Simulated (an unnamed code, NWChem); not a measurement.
**How basis sets differ on C4H8O (ethyl vinyl ether)**

C4H8O: 13 atoms, total charge 0, spin state singlet. SMILES: `C=COCC`. The coordinates come from a PBE0-D4/def2-TZVP relaxation. This is one conformer, not always the lowest.

```xyz
13

C    -1.4839   -0.0167    1.6488
C    -0.8110   -1.0005    1.0579
O     0.0797   -0.9127    0.0564
C     0.3490    0.3826   -0.4457
C     1.3653    0.2571   -1.5495
H    -2.1681   -0.2648    2.4479
H    -1.3856    1.0246    1.3753
H    -0.9348   -2.0355    1.3593
H    -0.5836    0.8295   -0.8132
H     0.7230    1.0161    0.3686
H     2.2905   -0.1847   -1.1751
H     0.9848   -0.3722   -2.3561
H     1.5951    1.2425   -1.9599
```

Each level gives the atomisation enthalpy at 298 K (kJ/mol). The values are calculated. The thermal term (zero-point and 298 K enthalpy, harmonic and unscaled) is that of PBE0-D4/def2-TZVP; the spin-orbit lowering of the free atoms at 298 K, 0.5 kJ/mol by their spectra, is taken off.

**The experiment to reproduce.** CRC Handbook of Chemistry and Physics gives the atomisation enthalpy at 298 K of the gas as 5002 kJ/mol.

| level | kind | program | value (kJ/mol) | computed − measured |
| --- | --- | --- | --- | --- |
| PBE0/MIDI! | global hybrid | NWChem | 4882 | -120 |
| PBE0/jorge-DZP | global hybrid | NWChem | 4930 | -72 |
| PBE0/MINI | global hybrid | NWChem | 3799 | -1203 |
| PBE0/SBKJC-VDZ (core potential) | global hybrid | NWChem | 4695 | -307 |
| PBE0/LANL2DZ | global hybrid | NWChem | 4834 | -168 |
| PBE0/DGauss-DZVP | global hybrid | NWChem | 4976 | -26 |
| PBE0/cc-pVDZ | global hybrid | unnamed code | 4951 | -51 |

Nearest: PBE0/DGauss-DZVP (-26 kJ/mol); farthest: PBE0/MINI (-1203 kJ/mol). Without the sets that lack polarisation functions the rows with a basis span only 4882 to 4976 kJ/mol.

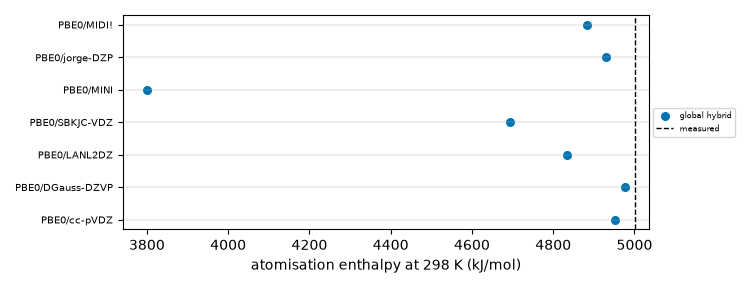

The values of the table, level by level.

Timing: PBE0-D4/def2-TZVP vibrational analysis in the unnamed code (13 atoms), 2.7 min on 4 threads. The times give a sense of scale. The hosts were shared, and the unnamed code was a development build.
